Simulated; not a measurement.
# CH₆AlBO: one molecule under many settings, part 2 of 2

Gaussian basis; the settings change from run to run. The steps go on from the part before.

## Step 7: B97M-V/STO-3G

Options: a grid of angular degree 23, high accuracy.

Contents of in.yaml:

```yaml
crystal:
  periodic: [false, false, false]
  atoms:
    - {symbol: B, position_ang: [-0.645029, 2.244456, 0.602166]}
    - {symbol: O, position_ang: [0.038121, 1.150272, 0.275395]}
    - {symbol: Al, position_ang: [0.906597, -0.238751, -0.140803]}
    - {symbol: C, position_ang: [-0.057076, -1.893734, -0.445997]}
    - {symbol: H, position_ang: [-1.048252, 2.977744, -0.265436]}
    - {symbol: H, position_ang: [-0.856473, 2.491693, 1.762868]}
    - {symbol: H, position_ang: [2.472615, -0.059875, -0.247985]}
    - {symbol: H, position_ang: [-1.133206, -1.783052, -0.295533]}
    - {symbol: H, position_ang: [0.299742, -2.682593, 0.224289]}
    - {symbol: H, position_ang: [0.106062, -2.257258, -1.465964]}
basis:
  gaussian: {orbitals: STO-3G, final_grid: {core_spheres: 8, valence_spheres: 7, degree: 23}}
hamiltonian: {xc: {name: B97M-V}}
accuracy: high
output: {forces: true}
```

Command:

```bash
dft run in.yaml --threads 2 --pin off --events-out ev --progress --plain --max-ram 4352MiB
```

Output (excerpt; [...] marks lines left out):

```text
Functional definition: B97M-V
  name "B97M-V"
  cite "Mardirossian & Head-Gordon, J. Chem. Phys. 142, 074111 (2015) doi:10.1063/1.4907719"
  cite "Becke, J. Chem. Phys. 107, 8554 (1997) doi:10.1063/1.475007"
  cite "Vydrov & Van Voorhis, J. Chem. Phys. 133, 244103 (2010) doi:10.1063/1.3521275"
  # Of w^i u^j: cxij and so on, Table III.
[...]
  gx(w, u) = cx00 + cx01*u + cx02*u^2 + (cx10 + cx11*u)*w
  gss(w, u) = css00 + css02*u^2 + css10*w + (css32*w^3 + css42*w^4)*u^2
  gos(w, u) = cos00 + cos01*u + cos03*u^3 + cos10*w + cos32*w^3*u^2
[...]
      + integral(e_c_pw_mod_opposite_spin*gos(b97_w_opposite, b97_u_opposite)) + vv10(b, c)
583 factors; integrals over basis functions are off by at most 1.8e-8 eV
[...]
mean field -10328.53864341 eV, -379.5667942102 hartree, gradient 1.7e-8 eV, S^2 0.000000; 0 other end points of the search recorded, 0 dependent functions left out
[...]
Atom 0 at    -0.645029     2.244456     0.602166 Å, force     0.692306    -1.142102    -0.338275 eV/Å
Atom 1 at     0.038121     1.150272     0.275395 Å, force    -0.267021     0.322162     0.102340 eV/Å
Atom 2 at     0.906597    -0.238751    -0.140803 Å, force     0.871199     0.449507     0.022716 eV/Å
Atom 3 at    -0.057076    -1.893734    -0.445997 Å, force     0.441112     0.802501     0.143196 eV/Å
Atom 4 at    -1.048252     2.977744    -0.265436 Å, force     0.155380    -0.293663     0.519245 eV/Å
Atom 5 at    -0.856473     2.491693     1.762868 Å, force     0.049029    -0.021980    -0.614260 eV/Å
Atom 6 at     2.472615    -0.059875    -0.247985 Å, force    -1.788352    -0.115835     0.143606 eV/Å
Atom 7 at    -1.133206    -1.783052    -0.295533 Å, force     0.033734    -0.110415    -0.030183 eV/Å
Atom 8 at     0.299742    -2.682593     0.224289 Å, force    -0.103263     0.073973    -0.042680 eV/Å
Atom 9 at     0.106062    -2.257258    -1.465964 Å, force    -0.084125     0.035852     0.094294 eV/Å
Dipole moment:     0.219561    -0.442725    -0.127006 e Å
```

It took 21 s on 2 threads of Arm Neoverse V1, shared host.

Largest force 1.798 eV/Å, dipole 2.45 D.

## Step 8: r2SCANh/aug-pcseg-2

This run has charge -1, multiplicity 2, relativity set to none.

Changes to in.yaml since step 7:

```diff
@@ -14,5 +14,6 @@
 basis:
-  gaussian: {orbitals: STO-3G, final_grid: {core_spheres: 8, valence_spheres: 7, degree: 23}}
-hamiltonian: {xc: {name: B97M-V}}
-accuracy: high
+  gaussian: {orbitals: aug-pcseg-2}
+total_charge: -1
+magnetization: {spin_polarized: true, initial_magnetization: 1}
+hamiltonian: {xc: {name: r2SCANh}, pseudopotentials: {relativity: none}}
 output: {forces: true}
```

Launched as before.

Output (excerpt; [...] marks lines left out):

```text
Functional definition: r2SCANh
  name "r2SCANh"
  cite "Bursch, Neugebauer, Ehlert & Grimme, J. Chem. Phys. 156, 134105 (2022) doi:10.1063/5.0086040"
  cite "Furness, Kaplan, Ning, Perdew & Sun, J. Phys. Chem. Lett. 11, 8208 (2020) doi:10.1021/acs.jpclett.0c02405"
  cite "Furness, Kaplan, Ning, Perdew & Sun, J. Phys. Chem. Lett. 11, 9248 (2020) doi:10.1021/acs.jpclett.0c03077"
  parent r2scan
[...]
1277 factors; their error is unknown
[...]
mean field -10455.92700615 eV, -384.2482301943 hartree, gradient 4.9e-7 eV, S^2 0.753069; 10 other end points of the search recorded, 0 dependent functions left out
[...]
reference -10455.92712308 eV, -384.2482344912 hartree; 20, 19 occupied and 306, 307 virtual orbitals, 1277 factors
Total energy: -10455.92712308 eV, -384.2482344912 hartree
Atom 0 at    -0.645029     2.244456     0.602166 Å, force     0.452594    -0.701386    -0.210448 eV/Å
Atom 1 at     0.038121     1.150272     0.275395 Å, force    -0.825764     1.118219     0.344012 eV/Å
Atom 2 at     0.906597    -0.238751    -0.140803 Å, force     0.672617    -0.229504    -0.109546 eV/Å
Atom 3 at    -0.057076    -1.893734    -0.445997 Å, force    -0.105918    -0.434073    -0.108670 eV/Å
Atom 4 at    -1.048252     2.977744    -0.265436 Å, force    -0.051120     0.080601    -0.010989 eV/Å
Atom 5 at    -0.856473     2.491693     1.762868 Å, force    -0.044659     0.064778     0.054350 eV/Å
Atom 6 at     2.472615    -0.059875    -0.247985 Å, force     0.057358     0.000794    -0.007001 eV/Å
Atom 7 at    -1.133206    -1.783052    -0.295533 Å, force     0.041116    -0.041540    -0.012351 eV/Å
Atom 8 at     0.299742    -2.682593     0.224289 Å, force    -0.107131     0.094632    -0.057465 eV/Å
Atom 9 at     0.106062    -2.257258    -1.465964 Å, force    -0.089093     0.047479     0.118106 eV/Å
Dipole moment:    -1.079130     0.026797     0.106221 e Å
```

It took 4.5 min on 2 threads of Arm Neoverse V1, shared host; peak memory 1.9 GiB.

Largest force 1.432 eV/Å, ⟨S²⟩ 0.753.

## Step 9: revPBE0/def2-mTZVPP

Changes to in.yaml since step 8:

```diff
@@ -14,6 +14,4 @@
 basis:
-  gaussian: {orbitals: aug-pcseg-2}
-total_charge: -1
-magnetization: {spin_polarized: true, initial_magnetization: 1}
-hamiltonian: {xc: {name: r2SCANh}, pseudopotentials: {relativity: none}}
+  gaussian: {orbitals: def2-mTZVPP}
+hamiltonian: {xc: {name: revPBE0}}
 output: {forces: true}
```

Same command.

Output (excerpt; [...] marks lines left out):

```text
Functional definition: revPBE0
  name "revPBE0"
  cite "Zhang & Yang, Phys. Rev. Lett. 80, 890 (1998) doi:10.1103/PhysRevLett.80.890"
  cite "Adamo & Barone, J. Chem. Phys. 110, 6158 (1999) doi:10.1063/1.478522"
  cite "Perdew, Burke & Ernzerhof, Phys. Rev. Lett. 77, 3865 (1996) doi:10.1103/PhysRevLett.77.3865"
[...]
1051 factors; integrals over basis functions are off by at most 1.9e-3 eV
[...]
mean field -10455.61927098 eV, -384.2369211353 hartree, gradient 8.5e-6 eV, S^2 0.000000; 0 other end points of the search recorded, 0 dependent functions left out
[...]
reference -10455.61932036 eV, -384.2369229499 hartree; 19, 19 occupied and 95, 95 virtual orbitals, 1051 factors
Total energy: -10455.61932036 eV, -384.2369229499 hartree
Atom 0 at    -0.645029     2.244456     0.602166 Å, force    -0.086971     0.140195     0.042249 eV/Å
Atom 1 at     0.038121     1.150272     0.275395 Å, force    -0.087534     0.152142     0.044594 eV/Å
Atom 2 at     0.906597    -0.238751    -0.140803 Å, force     0.247255    -0.120485    -0.052010 eV/Å
Atom 3 at    -0.057076    -1.893734    -0.445997 Å, force    -0.019851    -0.085425    -0.018752 eV/Å
Atom 4 at    -1.048252     2.977744    -0.265436 Å, force    -0.006773     0.010438     0.011695 eV/Å
Atom 5 at    -0.856473     2.491693     1.762868 Å, force    -0.008006     0.014415    -0.004654 eV/Å
Atom 6 at     2.472615    -0.059875    -0.247985 Å, force     0.039545     0.001441    -0.003384 eV/Å
Atom 7 at    -1.133206    -1.783052    -0.295533 Å, force    -0.047259    -0.023311    -0.000427 eV/Å
Atom 8 at     0.299742    -2.682593     0.224289 Å, force    -0.012118    -0.051549     0.017232 eV/Å
Atom 9 at     0.106062    -2.257258    -1.465964 Å, force    -0.018288    -0.037862    -0.036542 eV/Å
Dipole moment:     0.055523    -0.326119    -0.083829 e Å
```

It took 2.4 s on 2 threads of Arm Neoverse V1, shared host.

Largest force 0.280 eV/Å, dipole 1.64 D.

## Step 10: rPW86-PBE/aug-cc-pVTZ

Set apart from the defaults: atoms shaken by 0.15 Å.

Contents of in.yaml:

```yaml
crystal:
  periodic: [false, false, false]
  atoms:
    - {symbol: B, position_ang: [-0.305193, 2.455758, 0.674695]}
    - {symbol: O, position_ang: [-0.125866, 0.897196, 0.338710]}
    - {symbol: Al, position_ang: [0.938986, -0.325679, -0.413862]}
    - {symbol: C, position_ang: [-0.058338, -1.833693, -0.460248]}
    - {symbol: H, position_ang: [-1.285722, 2.796249, -0.230436]}
    - {symbol: H, position_ang: [-1.035313, 2.396554, 1.678015]}
    - {symbol: H, position_ang: [2.454722, 0.060377, -0.175849]}
    - {symbol: H, position_ang: [-1.072089, -1.640394, -0.156683]}
    - {symbol: H, position_ang: [0.286026, -2.919543, 0.108050]}
    - {symbol: H, position_ang: [-0.071600, -2.464003, -1.667296]}
basis:
  gaussian: {orbitals: aug-cc-pVTZ}
hamiltonian: {xc: {name: rPW86-PBE}}
output: {forces: true}
```

Launched as before.

Output (excerpt; [...] marks lines left out):

```text
Functional definition: rPW86-PBE
  name "rPW86-PBE"
  cite "Murray, Lee & Langreth, J. Chem. Theory Comput. 5, 2754 (2009) doi:10.1021/ct900365q"
  cite "Perdew, Burke & Ernzerhof, Phys. Rev. Lett. 77, 3865 (1996) doi:10.1103/PhysRevLett.77.3865"
  parent pbe
[...]
1387 factors; their error is unknown
[...]
mean field -10470.23452163 eV, -384.7740216900 hartree, gradient 2.3e-5 eV, S^2 0.000000; 0 other end points of the search recorded, 0 dependent functions left out
[...]
reference -10470.23470774 eV, -384.7740285296 hartree; 19, 19 occupied and 307, 307 virtual orbitals, 1387 factors
Total energy: -10470.23470774 eV, -384.7740285296 hartree
Atom 0 at    -0.305193     2.455758     0.674695 Å, force    -5.658452    -5.971662    -2.011792 eV/Å
Atom 1 at    -0.125866     0.897196     0.338710 Å, force     1.411974     4.096064     0.254716 eV/Å
Atom 2 at     0.938986    -0.325679    -0.413862 Å, force     0.785406     2.703969     1.678155 eV/Å
Atom 3 at    -0.058338    -1.833693    -0.460248 Å, force     0.158846    -7.505178    -2.573325 eV/Å
Atom 4 at    -1.285722     2.796249    -0.230436 Å, force     2.786066     0.698889     0.525624 eV/Å
Atom 5 at    -1.035313     2.396554     1.678015 Å, force     1.943386     0.922952     0.637580 eV/Å
Atom 6 at     2.454722     0.060377    -0.175849 Å, force     0.139785    -0.133306    -0.489352 eV/Å
Atom 7 at    -1.072089    -1.640394    -0.156683 Å, force    -0.633029    -0.061390    -0.095950 eV/Å
Atom 8 at     0.286026    -2.919543     0.108050 Å, force    -0.656786     3.151176    -1.056528 eV/Å
Atom 9 at    -0.071600    -2.464003    -1.667296 Å, force    -0.277198     2.098487     3.130872 eV/Å
Dipole moment:     0.240283    -0.216296    -0.271216 e Å
```

It took 19 s on 2 threads of Arm Neoverse V1, shared host; peak memory 0.51 GiB.

Largest force 8.469 eV/Å, dipole 2.03 D.

## Step 11: All runs side by side

```csv
level,charge,multiplicity,geometry,functions,energy (eV),time
revPBE/def2-TZVPP,0,3,relaxed,219,-10451.993,51 s
CAM-B3LYP/def2-SVPD,0,1,scaled,135,-10450.530,3.8 s
B3LYP5/aug-pcseg-2,0,1,"shaken, point charge",326,-10456.504,82 s
PBE/aug-pcseg-2,0,3,"shaken, point charge",326,-10445.740,3.8 min
revPBE/x2c-TZVPPall,0,1,relaxed,219,-10470.414,2.7 s
B97M-V/STO-3G,0,1,relaxed,30,-10328.539,21 s
r2SCANh/aug-pcseg-2,-1,2,relaxed,326,-10455.927,4.5 min
revPBE0/def2-mTZVPP,0,1,relaxed,114,-10455.619,2.4 s
rPW86-PBE/aug-cc-pVTZ,0,1,shaken,326,-10470.235,19 s
```

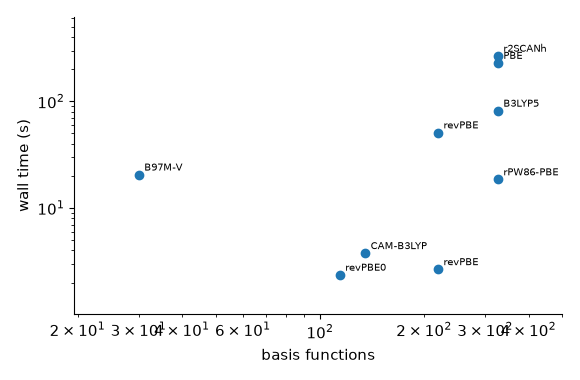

Wall time against the number of basis functions (shared host).

## Step 12: Outcome

This closing draws on all 2 parts.

| quantity | value |
| --- | --- |
| runs | 9 |
| quickest | revPBE0/def2-mTZVPP, 2.4 s |
| slowest | r2SCANh/aug-pcseg-2, 4.5 min |
| spread of total energies, same state and geometry | 141.9 eV |
| dipole, same state and geometry | 1.64 to 2.45 D |

What this shows: r2SCANh/aug-pcseg-2 took 113 times as long as revPBE0/def2-mTZVPP. The jobs differ in tasks and options as well as level. Total energies at one charge and spin differ by 142 eV between levels, so only differences within one level mean anything. Some of these runs are scalar-relativistic and others not, which shifts the totals of all-electron atoms past neon by eV; core potentials, where a basis has them, take the core out of the total altogether. At the PBE0-D4/def2-TZVP geometry and in the same state, runs without warnings or point charges leave forces up to 1.80 eV/Å (B97M-V/STO-3G), against 8.5 eV/Å where the atoms were moved.
